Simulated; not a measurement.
# Relaxation around Sc on the Ga site in GaN

Sc on the Ga site in GaN, a crystal with space group P6₃mc: charge state −1, in a supercell of 72 atoms whose total spin moment was set to 1 μB. The atoms were relaxed with r²SCAN.

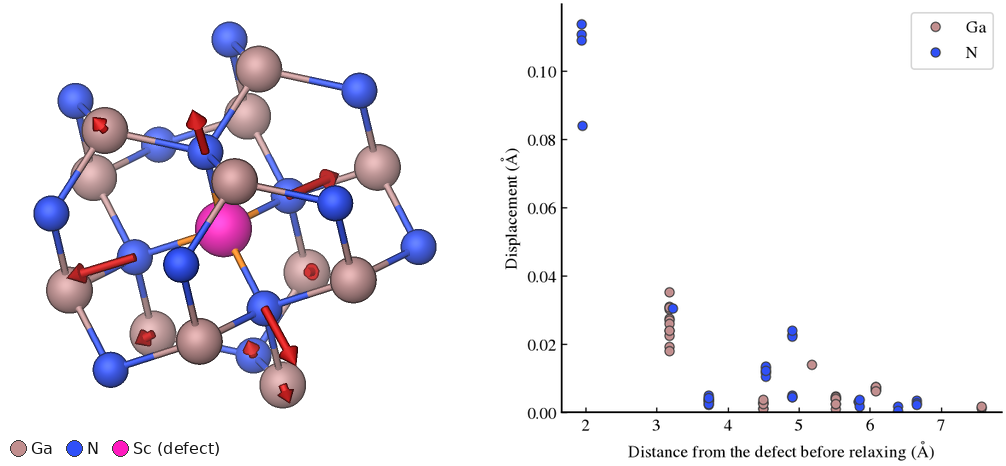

Left: the surroundings of the defect before relaxing, with arrows 13 times as long as the displacements. Right: how far each other atom moves.

The nearest neighbours of the Sc atom are four N. Their distance from it grows from 1.95 to 2.05 Å on average. The largest displacement of another atom is 0.11 Å; beyond 4.8 Å, half the shortest distance between a defect and its periodic image, no atom moves by more than 0.03 Å.

Measured cost: 8.2 min on 4 threads of Arm Neoverse V1, shared host (relaxation of atoms, r2SCAN, spin-polarised, ScGa35N36, 72 atoms, charge -1, k-mesh 1×1×1, cutoff 500 eV).
